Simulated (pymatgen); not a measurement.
# KFe₂S₂ seen with X-rays and with neutrons

KFe₂S₂ (space group I4/mmm, No. 139), a = 3.647 Å and c = 12.650 Å (computed by DFT). Both patterns were computed from this one structure by kinematic theory, for Co Kα₁ radiation (1.7890 Å) and neutrons of 1 Å (nuclear scattering alone). The axis Q = 4π sin θ/λ doesn’t depend on the wavelength, so lines of the same planes stand at the same place.

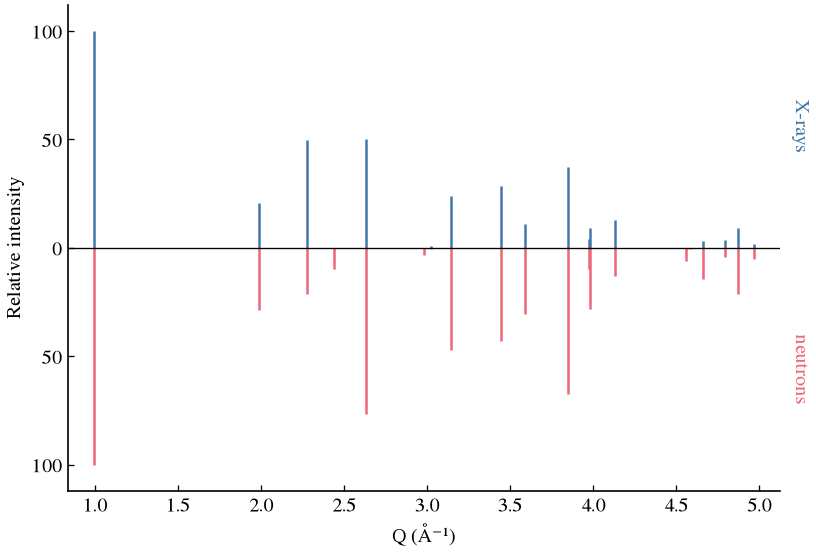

(002), at d = 6.325 Å, is the strongest line with both in the range shown. (116) goes from 37 % with X-rays to 67 % with neutrons. (103) goes from 50 % with X-rays to 21 % with neutrons. X-rays scatter from electrons, so Fe with 26 of them outweighs S with 16, and the atoms' scattering falls off towards high Q. Neutrons scatter from nuclei, without such a fall-off, and with scattering lengths that have nothing to do with the number of electrons: 9.4 fm for Fe, 3.7 fm for K and 2.8 fm for S. The X-ray pattern was computed with the atoms at rest, the neutron pattern with B factors of 0.3 to 0.4 Å². Both patterns are scaled to their strongest line in the range shown; lines under about 0.5 % are missing. The structure is taken as given: this run doesn't tell whether it is the form that the compound takes at room conditions.

Wall times of the underlying runs (pymatgen, KFe2S2), all on 1 thread of Intel Xeon 6975P-C (Granite Rapids), shared host:

| run | wall time |
| --- | --- |
| X-ray powder pattern | 1 s |
| neutron powder pattern | 1.5 s |
